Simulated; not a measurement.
# The band structure of AlN under strain

AlN (space group P6₃mc, No. 186), a = 3.113 Å and c = 4.981 Å. An LDA calculation by the program (a plane-wave cutoff of 420 eV and 6 × 6 × 4 k-points). Changes of the cell edges count from the unstrained cell. Each panel has its zero at its own valence-band top.

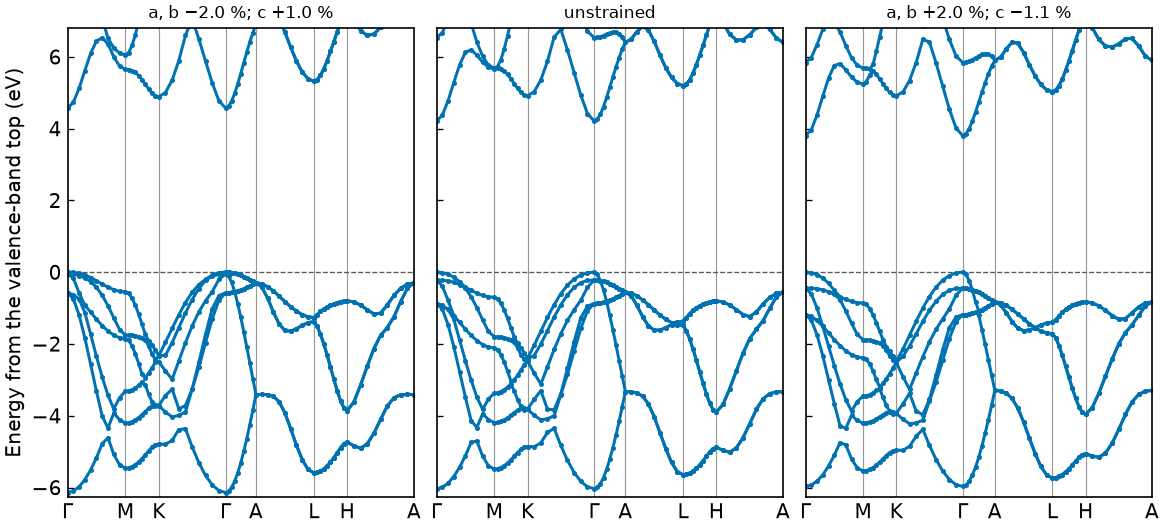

| cell | gap on the path (eV) | smallest vertical gap (eV) | valence top | conduction bottom |
| --- | --- | --- | --- | --- |
| a, b −2.0 %; c +1.0 % | 4.57 | 4.57 | Γ | Γ |
| unstrained | 4.21 | 4.21 | Γ | Γ |
| a, b +2.0 %; c −1.1 % | 3.80 | 3.80 | Γ | Γ |

The gap on this path is largest at a, b −2.0 %; c +1.0 %, 4.57 eV, and smallest at a, b +2.0 %; c −1.1 %, 3.80 eV. LDA as a rule gives too small a gap, so the measured one is probably larger.

What the underlying runs cost (SCF and bands, LDA, AlN, 4 atoms, k-mesh 6×6×4, cutoff 420 eV): 3 runs, 1.4 to 1.5 s each, on 14 threads of Arm Neoverse V2, shared host.
